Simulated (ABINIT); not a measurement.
# BaO (Fm-3m): G0W0 in ABINIT against the wavefunction cutoff in GW

How does the gap of BaO (Fm-3m) converge in the wavefunction cutoff in GW?

Program: ABINIT 10.8.3. Level of theory: LDA and many-body steps on it, plane waves. Results are calculated unless marked as measured.

The database entry behind the starting cell differs from later determinations by our own check (about 0.7 % short), so it need not match the best structure at ambient conditions.

### 1. Starting point

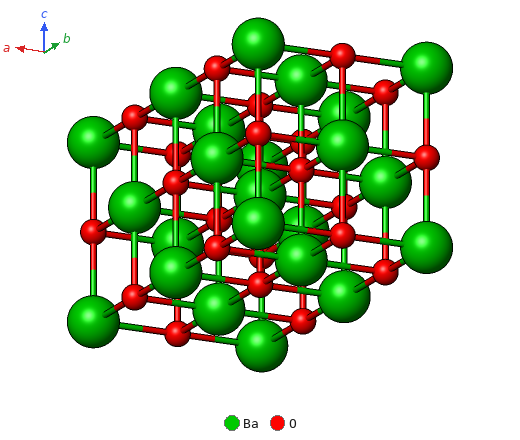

The starting structure, seen from a free direction (barium green, oxygen red). 1×2×1 cells are drawn. This picture shows the conventional cell, with its axes. Some periodic images of atoms are drawn too.

The cell and positions come from the Crystallography Open Database and are kept as given unless a step says otherwise. Spin-orbit coupling is left out unless a step names it.

### 2. Screening, 4×4×4 mesh, 31 bands, screening to 106.1 eV

This step: ABINIT 10.8.3; RPA screening on LDA, plane waves, norm-conserving pseudopotentials.

The RPA dielectric matrix is built and inverted for each q.

Input file run.abi:

```
acell 3*1.0 Angstrom
rprim 
  -0.000000000000 2.750000000000 2.750000000000
  2.750000000000 -0.000000000000 2.750000000000
  2.750000000000 2.750000000000 -0.000000000000
ntypat 2
znucl 56 8
natom 2
typat 1 2
xred 
  0.000000000000 0.000000000000 0.000000000000
  0.500000000000 0.500000000000 0.500000000000
pp_dirpath "pseudos"
pseudos "Ba.upf, O.upf"
ecut 36
ngkpt 4 4 4
nshiftk 1
shiftk 0 0 0
kptopt 1
chksymbreak 0
istwfk *1
occopt 1
irdwfk 1
optdriver 3
nband 31
ecuteps 3.9
inclvkb 2
awtr 1
symchi 1
ecutwfn 10.8
indata_prefix "in"
outdata_prefix "out"
tmpdata_prefix "tmp"
```

Launch:

```console
$ OMP_NUM_THREADS=1 mpirun -n 4 abinit run.abi > log
```

The program printed:

```text
.Version 10.8.3 of ABINIT. v10.8.2 released Aug 2026.

 Symmetries : space group Fm -3 m (#225); Bravais cF (face-center cubic)
[... echo of the input left out ...]
== DATASET  1 ==================================================================
-   mpi_nproc: 4, omp_nthreads: 1 (-1 if OMP is not activated)

--- !DatasetInfo
iteration_state: {dtset: 1, }
dimensions: {natom: 2, nkpt: 8, mband: 31, nsppol: 1, nspinor: 1, nspden: 1, mpw: 531, }
cutoff_energies: {ecut:  10.8, pawecutdg:  -1.0, }
electrons: {nelect:   1.60000000E+01, charge:   0.00000000E+00, occopt:   1.00000000E+00, tsmear:   1.00000000E-02, }

 SCREENING: Calculation of the susceptibility and dielectric matrices

 Based on a program developped by R.W. Godby, V. Olevano, G. Onida, and L. Reining.
 Incorporated in ABINIT by V. Olevano, G.-M. Rignanese, and M. Torrent.
.Using double precision arithmetic ; gwpc =  8

[... cell and pseudopotentials left out ...]
--------------------------------------------------------------------------------

 ==== K-mesh for the wavefunctions ====
 Number of points in the irreducible wedge :     8
[... list of points left out ...]
 Together with 48 symmetry operations and time-reversal symmetry
 yields    64 points in the full Brillouin Zone.

 ==== Q-mesh for the screening function ====
 Number of points in the irreducible wedge :     8
[... list of points left out ...]
 Together with 48 symmetry operations and time-reversal symmetry
 yields    64 points in the full Brillouin Zone.

 setmesh: FFT mesh size selected  =    18x   18x   18
          total number of points  =         5832

 vcoul_init : cutoff-mode = AUXILIARY_FUNCTION
 q-points for optical limit:   1
     1)      0.000010    0.000020    0.000030

- screening: taking advantage of time-reversal symmetry
- Maximum band index for partially occupied states nbvw = 8
- Remaining bands to be divided among processors   nbcw = 23
- Number of bands treated by each node ~5

 Number of electrons calculated from density =   15.9198; Expected =   16.0000
 average of density, n =  0.056717
 r_s =    1.6146
 omega_plasma =   22.9727 [eV]

 calculating chi0 at frequencies [eV] :
  1    0.000000E+00    0.000000E+00
  2    0.000000E+00    2.297272E+01

--------------------------------------------------------------------------------
  q-point number  1        q = ( 0.000000, 0.000000, 0.000000) [r.l.u.]
--------------------------------------------------------------------------------
[... chi0 elements left out ...]
 For q-point:  0.000010 0.000020 0.000030
  dielectric constant =   4.4573
  dielectric constant without local fields =   4.9327

  Average fulfillment of the sum rule on Im[epsilon] for q-point    1 :     43.23  [%]
[... wings left out ...]
  q-point number  2        q = ( 0.250000, 0.000000, 0.000000) [r.l.u.]
--------------------------------------------------------------------------------
[... chi0 elements left out ...]
  Average fulfillment of the sum rule on Im[epsilon] for q-point    2 :     71.45  [%]

 [... 6 further q-points ...]
```

It took 2.7 s on 4 MPI ranks of Arm Neoverse V2, shared host; peak memory 0.08 GiB.

Numbers from this step:

```
ε∞ with local fields, on this mesh, along the program's q direction : 4.457
the same without local fields                                       : 4.933
plasma frequency                                                    : 22.97 eV
plane waves in the screening matrix                                 : 113
```

Local fields lower ε∞ by 10 %. On a Γ-centred mesh this coarse the value itself is usually too large, while a short band sum pulls it down.

### 3. 10.8 Ha

This step: G0W0 on LDA, plane waves, norm-conserving pseudopotentials.

run.abi: that of step 2 with these lines changed.

```diff
@@ -23,8 +23,17 @@
 irdwfk 1
-optdriver 3
+optdriver 4
 nband 31
+gwcalctyp 0
+ecutsigx 10.8
+symsigma 1
+nkptgw 2
+kptgw 
+  0.5000000000 0.5000000000 0.0000000000
+  0.0000000000 0.0000000000 0.0000000000
+bdgw 
+  6 10
+  6 12
 ecuteps 3.9
-inclvkb 2
-awtr 1
-symchi 1
+irdscr 1
+ppmodel 1
 ecutwfn 10.8
```

The program printed:

```text
.Version 10.8.3 of ABINIT. v10.8.2 released Aug 2026.

 Symmetries : space group Fm -3 m (#225); Bravais cF (face-center cubic)
[... echo of the input left out ...]
== DATASET  1 ==================================================================
-   mpi_nproc: 4, omp_nthreads: 1 (-1 if OMP is not activated)

--- !DatasetInfo
iteration_state: {dtset: 1, }
dimensions: {natom: 2, nkpt: 8, mband: 31, nsppol: 1, nspinor: 1, nspden: 1, mpw: 531, }
cutoff_energies: {ecut:  10.8, pawecutdg:  -1.0, }
electrons: {nelect:   1.60000000E+01, charge:   0.00000000E+00, occopt:   1.00000000E+00, tsmear:   1.00000000E-02, }

 SIGMA: Calculation of the GW corrections

 Based on a program developped by R.W. Godby, V. Olevano, G. Onida, and L. Reining.
 Incorporated in ABINIT by V. Olevano, G.-M. Rignanese, and M. Torrent.
.Using double precision arithmetic ; gwpc =  8

[... cell and pseudopotentials left out ...]
--------------------------------------------------------------------------------

 ==== K-mesh for the wavefunctions ====
 Number of points in the irreducible wedge :     8
[... list of points left out ...]
 Together with 48 symmetry operations and time-reversal symmetry
 yields    64 points in the full Brillouin Zone.

 ==== Q-mesh for screening function ====
 Number of points in the irreducible wedge :     8
[... list of points left out ...]
 Together with 48 symmetry operations and time-reversal symmetry
 yields    64 points in the full Brillouin Zone.

 vcoul_init : cutoff-mode = AUXILIARY_FUNCTION
 q-points for optical limit:   1
     1)      0.000010    0.000020    0.000030
 setmesh: FFT mesh size selected  =    24x   24x   24
          total number of points  =        13824

 Number of electrons calculated from density =   15.9198; Expected =   16.0000
 average of density, n =  0.056717
 r_s =    1.6146
 omega_plasma =   22.9727 [eV]

 === KS Band Gaps ===
  >>>> For spin  1
   Minimum direct gap =   1.8012 [eV], located at k-point      :   0.5000  0.5000  0.0000
   Fundamental gap    =   1.8012 [eV], Top of valence bands at :   0.5000  0.5000  0.0000
                                       Bottom of conduction at :   0.5000  0.5000  0.0000
 SIGMA fundamental parameters:
 PLASMON POLE MODEL  1
 number of plane-waves for SigmaX                  531
 number of plane-waves for SigmaC and W            113
 number of plane-waves for wavefunctions           531
 number of bands                                    31
 number of independent spin polarizations            1
 number of spinorial components                      1
 number of k-points in IBZ                           8
 number of q-points in IBZ                           8
 number of symmetry operations                      48
 number of k-points in BZ                           64
 number of q-points in BZ                           64
 number of frequencies for dSigma/dE                 9
 frequency step for dSigma/dE [eV]                0.25
 number of omega for Sigma on real axis              0
 max omega for Sigma on real axis  [eV]           0.00
 zcut for avoiding poles [eV]                     0.10

 EPSILON^-1 parameters (SCR file):
 dimension of the eps^-1 matrix on file            113
 dimension of the eps^-1 matrix used               113
 number of plane-waves for wavefunctions           531
 number of bands                                    31
 number of q-points in IBZ                           8
 number of frequencies                               2
 number of real frequencies                          1
 number of imag frequencies                          1

 matrix elements of self-energy operator (all in [eV])

 Perturbative Calculation

--- !SelfEnergy_ee
iteration_state: {dtset: 1, }
kpoint     : [   0.500,    0.500,    0.000, ]
spin       : 1
KS_gap     :    1.801
QP_gap     :    2.965
Delta_QP_KS:    1.163
data: !SigmaeeData |
     Band     E0 <VxcDFT>   SigX SigC(E0)      Z dSigC/dE  Sig(E)    E-E0       E
        6   5.226 -17.755 -22.382   4.599   0.780  -0.283 -17.777  -0.022   5.204
        7   5.226 -17.755 -22.382   4.599   0.780  -0.283 -17.777  -0.022   5.204
        8   5.446 -17.760 -22.244   4.453   0.784  -0.275 -17.785  -0.025   5.421
        9   7.248  -9.092  -4.484  -3.266   0.848  -0.179  -7.953   1.139   8.386
       10  11.511 -11.810  -6.603  -3.354   0.838  -0.193 -10.256   1.554  13.066

--- !SelfEnergy_ee
iteration_state: {dtset: 1, }
kpoint     : [   0.000,    0.000,    0.000, ]
spin       : 1
KS_gap     :    3.878
QP_gap     :    5.046
Delta_QP_KS:    1.168
data: !SigmaeeData |
     Band     E0 <VxcDFT>   SigX SigC(E0)      Z dSigC/dE  Sig(E)    E-E0       E
        6   4.993 -17.741 -22.473   4.726   0.776  -0.289 -17.745  -0.004   4.989
[...]
10  10.087 -10.120  -4.930  -3.484   0.844  -0.185  -8.680   1.440  11.527
       11  10.087 -10.120  -4.930  -3.484   0.844  -0.185  -8.680   1.440  11.527
       12  10.087 -10.120  -4.930  -3.484   0.844  -0.185  -8.680   1.440  11.527

== END DATASET(S) ==============================================================
================================================================================

 -outvars: echo values of variables after computation  --------
           etotal      0.0000000000E+00
            nband          31
             nkpt           8
          spgroup         225
 [... the other variables as echoed above ...]

 Calculation completed.
```

It took 2.3 s on 4 MPI ranks; peak memory 0.08 GiB.

This step gave:

* G0W0 gap on the points computed: 2.965 eV
* starting gap on the mesh: 1.801 eV
* k of the valence top: 0.5, 0.5, 0
* k of the conduction bottom: 0.5, 0.5, 0
* Z at the valence top: 0.784
* Z at the conduction bottom: 0.848
* least direct G0W0 gap on the computed points: 2.965 eV

### 4. Screening, 4×4×4 mesh, 31 bands, screening to 106.1 eV

This step: RPA screening on LDA, plane waves, norm-conserving pseudopotentials.

run.abi: that of step 3 with these lines changed.

```diff
@@ -23,18 +23,9 @@
 irdwfk 1
-optdriver 4
+optdriver 3
 nband 31
-gwcalctyp 0
-ecutsigx 10.8
-symsigma 1
-nkptgw 2
-kptgw 
-  0.5000000000 0.5000000000 0.0000000000
-  0.0000000000 0.0000000000 0.0000000000
-bdgw 
-  6 10
-  6 12
 ecuteps 3.9
-irdscr 1
-ppmodel 1
-ecutwfn 10.8
+inclvkb 2
+awtr 1
+symchi 1
+ecutwfn 18
 indata_prefix "in"
```

The program printed:

```text
.Version 10.8.3 of ABINIT. v10.8.2 released Aug 2026.

 Symmetries : space group Fm -3 m (#225); Bravais cF (face-center cubic)
[... echo of the input left out ...]
== DATASET  1 ==================================================================
-   mpi_nproc: 4, omp_nthreads: 1 (-1 if OMP is not activated)

--- !DatasetInfo
iteration_state: {dtset: 1, }
dimensions: {natom: 2, nkpt: 8, mband: 31, nsppol: 1, nspinor: 1, nspden: 1, mpw: 1036, }
cutoff_energies: {ecut:  18.0, pawecutdg:  -1.0, }
electrons: {nelect:   1.60000000E+01, charge:   0.00000000E+00, occopt:   1.00000000E+00, tsmear:   1.00000000E-02, }

 SCREENING: Calculation of the susceptibility and dielectric matrices

 Based on a program developped by R.W. Godby, V. Olevano, G. Onida, and L. Reining.
 Incorporated in ABINIT by V. Olevano, G.-M. Rignanese, and M. Torrent.
.Using double precision arithmetic ; gwpc =  8

[... cell and pseudopotentials left out ...]
--------------------------------------------------------------------------------

 ==== K-mesh for the wavefunctions ====
 Number of points in the irreducible wedge :     8
[... list of points left out ...]
 Together with 48 symmetry operations and time-reversal symmetry
 yields    64 points in the full Brillouin Zone.

 ==== Q-mesh for the screening function ====
 Number of points in the irreducible wedge :     8
[... list of points left out ...]
 Together with 48 symmetry operations and time-reversal symmetry
 yields    64 points in the full Brillouin Zone.

 setmesh: FFT mesh size selected  =    24x   24x   24
          total number of points  =        13824

 vcoul_init : cutoff-mode = AUXILIARY_FUNCTION
 q-points for optical limit:   1
     1)      0.000010    0.000020    0.000030

- screening: taking advantage of time-reversal symmetry
- Maximum band index for partially occupied states nbvw = 8
- Remaining bands to be divided among processors   nbcw = 23
- Number of bands treated by each node ~5

 Number of electrons calculated from density =   15.9906; Expected =   16.0000
 average of density, n =  0.056969
 r_s =    1.6122
 omega_plasma =   23.0237 [eV]

 calculating chi0 at frequencies [eV] :
  1    0.000000E+00    0.000000E+00
  2    0.000000E+00    2.302370E+01

--------------------------------------------------------------------------------
  q-point number  1        q = ( 0.000000, 0.000000, 0.000000) [r.l.u.]
--------------------------------------------------------------------------------
[... chi0 elements left out ...]
 For q-point:  0.000010 0.000020 0.000030
  dielectric constant =   4.3642
  dielectric constant without local fields =   4.8310

  Average fulfillment of the sum rule on Im[epsilon] for q-point    1 :     43.35  [%]
[... wings left out ...]
  q-point number  2        q = ( 0.250000, 0.000000, 0.000000) [r.l.u.]
--------------------------------------------------------------------------------
[... chi0 elements left out ...]
  Average fulfillment of the sum rule on Im[epsilon] for q-point    2 :     71.40  [%]

 [... 6 further q-points ...]
```

Wall time 3.5 s (4 MPI ranks); peak memory 0.36 GiB; 14 s of CPU time.

This step gave:

* ε∞ with local fields, on this mesh, along the program's q direction: 4.364
* the same without local fields: 4.831
* plasma frequency: 23.02 eV
* plane waves in the screening matrix: 113

### 5. 18 Ha

The self-energy is evaluated for the states that the input lists, and the levels follow from it, in one-shot runs by the linearised quasiparticle equation.

This step: G0W0 on LDA, plane waves, norm-conserving pseudopotentials.

run.abi: that of step 4 with these lines changed.

```diff
@@ -23,8 +23,17 @@
 irdwfk 1
-optdriver 3
+optdriver 4
 nband 31
+gwcalctyp 0
+ecutsigx 18
+symsigma 1
+nkptgw 2
+kptgw 
+  0.5000000000 0.5000000000 0.0000000000
+  0.0000000000 0.0000000000 0.0000000000
+bdgw 
+  6 10
+  6 12
 ecuteps 3.9
-inclvkb 2
-awtr 1
-symchi 1
+irdscr 1
+ppmodel 1
 ecutwfn 18
```

The program printed:

```text
.Version 10.8.3 of ABINIT. v10.8.2 released Aug 2026.

 Symmetries : space group Fm -3 m (#225); Bravais cF (face-center cubic)
[... echo of the input left out ...]
== DATASET  1 ==================================================================
-   mpi_nproc: 4, omp_nthreads: 1 (-1 if OMP is not activated)

--- !DatasetInfo
iteration_state: {dtset: 1, }
dimensions: {natom: 2, nkpt: 8, mband: 31, nsppol: 1, nspinor: 1, nspden: 1, mpw: 1036, }
cutoff_energies: {ecut:  18.0, pawecutdg:  -1.0, }
electrons: {nelect:   1.60000000E+01, charge:   0.00000000E+00, occopt:   1.00000000E+00, tsmear:   1.00000000E-02, }

 SIGMA: Calculation of the GW corrections

 Based on a program developped by R.W. Godby, V. Olevano, G. Onida, and L. Reining.
 Incorporated in ABINIT by V. Olevano, G.-M. Rignanese, and M. Torrent.
.Using double precision arithmetic ; gwpc =  8

[... cell and pseudopotentials left out ...]
--------------------------------------------------------------------------------

 ==== K-mesh for the wavefunctions ====
 Number of points in the irreducible wedge :     8
[... list of points left out ...]
 Together with 48 symmetry operations and time-reversal symmetry
 yields    64 points in the full Brillouin Zone.

 ==== Q-mesh for screening function ====
 Number of points in the irreducible wedge :     8
[... list of points left out ...]
 Together with 48 symmetry operations and time-reversal symmetry
 yields    64 points in the full Brillouin Zone.

 vcoul_init : cutoff-mode = AUXILIARY_FUNCTION
 q-points for optical limit:   1
     1)      0.000010    0.000020    0.000030
 setmesh: FFT mesh size selected  =    27x   27x   27
          total number of points  =        19683

 Number of electrons calculated from density =   15.9906; Expected =   16.0000
[...]
number of omega for Sigma on real axis              0
 max omega for Sigma on real axis  [eV]           0.00
 zcut for avoiding poles [eV]                     0.10

 EPSILON^-1 parameters (SCR file):
 dimension of the eps^-1 matrix on file            113
 dimension of the eps^-1 matrix used               113
 number of plane-waves for wavefunctions           965
 number of bands                                    31
 number of q-points in IBZ                           8
 number of frequencies                               2
 number of real frequencies                          1
 number of imag frequencies                          1

 matrix elements of self-energy operator (all in [eV])

 Perturbative Calculation

--- !SelfEnergy_ee
iteration_state: {dtset: 1, }
kpoint     : [   0.500,    0.500,    0.000, ]
spin       : 1
KS_gap     :    1.801
QP_gap     :    3.052
Delta_QP_KS:    1.251
data: !SigmaeeData |
     Band     E0 <VxcDFT>   SigX SigC(E0)      Z dSigC/dE  Sig(E)    E-E0       E
        6   5.226 -18.362 -23.291   4.785   0.772  -0.295 -18.474  -0.112   5.114
        7   5.226 -18.362 -23.291   4.785   0.772  -0.295 -18.474  -0.112   5.114
        8   5.446 -18.354 -23.128   4.630   0.777  -0.287 -18.466  -0.112   5.334
[...]
--- !SelfEnergy_ee
iteration_state: {dtset: 1, }
kpoint     : [   0.000,    0.000,    0.000, ]
spin       : 1
KS_gap     :    3.878
QP_gap     :    5.168
Delta_QP_KS:    1.290
data: !SigmaeeData |
     Band     E0 <VxcDFT>   SigX SigC(E0)      Z dSigC/dE  Sig(E)    E-E0       E
[...]
11  10.087 -10.116  -4.928  -3.479   0.844  -0.185  -8.674   1.442  11.528
       12  10.087 -10.116  -4.928  -3.479   0.844  -0.185  -8.674   1.442  11.528

== END DATASET(S) ==============================================================
================================================================================

 -outvars: echo values of variables after computation  --------
           etotal      0.0000000000E+00
            nband          31
             nkpt           8
          spgroup         225
 [... the other variables as echoed above ...]

 Calculation completed.
```

It took 2.4 s on 4 MPI ranks; peak memory 0.1 GiB.

Numbers from this step:

| Property | Result |
| --- | --- |
| G0W0 gap on the points computed | 3.052 eV |
| starting gap on the mesh | 1.801 eV |
| k of the valence top | 0.5, 0.5, 0 |
| k of the conduction bottom | 0.5, 0.5, 0 |
| Z at the valence top | 0.777 |
| Z at the conduction bottom | 0.848 |
| least direct G0W0 gap on the computed points | 3.052 eV |

The gap on the mesh goes from 1.80 eV to 3.05 eV, a correction of +1.25 eV.

(Continued in part 2 of 2.)

[Paths, hosts, dates, memory and timing lines, banners, echoed tables and standing remarks are left out of the program output.]

[Logs are printed without paths, hosts, clocks, repeated set-up lines and the standing remarks that a program may print on its own settings, such as how far it seeks lower states.]

[Runs of the session that timed out or met a known fault of the program may be left out.]

[Hosts, paths, dates, database ids (printed as entryN), source tags and the programs' standing remarks are cut or masked in the printed files.]

[G0W0 gaps are taken among the corrected bands and points alone; a level outside them can change the order at an edge.]

[Where the unnamed code stands beside ABINIT at settings called matched, ABINIT's density can come from a denser mesh and the files from another edition; pairs whose starting gaps differed by over 0.03 eV were left out, so agreement reads better than it is.]
